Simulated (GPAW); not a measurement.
# SnTe: how losses change with momentum transfer

SnTe (space group Fm3̄m, No. 225), a = 6.302 Å. GPAW computed the loss function with LDA in the random-phase approximation, with local fields, on 18 × 18 × 18 k-points and with Lorentzian lines of 0.20 eV full width. Each curve belongs to one momentum that the fast electron hands over, and is widened by a Gaussian of 0.8 eV, much as a spectrometer would do.

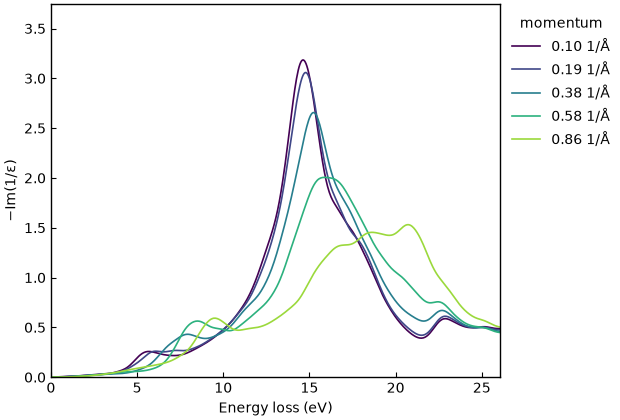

| momentum (1/Å) | highest point (eV) | its height |
| --- | --- | --- |
| 0.10 | 14.7 | 3.18 |
| 0.19 | 14.8 | 3.06 |
| 0.38 | 15.2 | 2.66 |
| 0.58 | 15.9 | 2.01 |
| 0.86 | 20.7 | 1.53 |

The highest point moves up with momentum, from 14.7 to 20.7 eV. Such a step can come from weight that passes from one maximum to another, rather than from one excitation that shifts. The momentum points along a body diagonal of the cube.

Measured cost of this study's runs, whether or not they are used above (GPAW, LDA, SnTe, 2 atoms, cutoff 500 eV), all on 1 thread of Arm Neoverse V1, shared host:

| run | k-mesh | local-field cutoff | wall time |
| --- | --- | --- | --- |
| SCF | 6×6×6 | – | 6.4 s |
| states at fixed density | 18×18×18 | – | 6.6 min |
| loss spectrum | 18×18×18 | 50 eV | 10 min |

Each time is that of one step. Some steps read the files of earlier runs, which need not all be listed here.
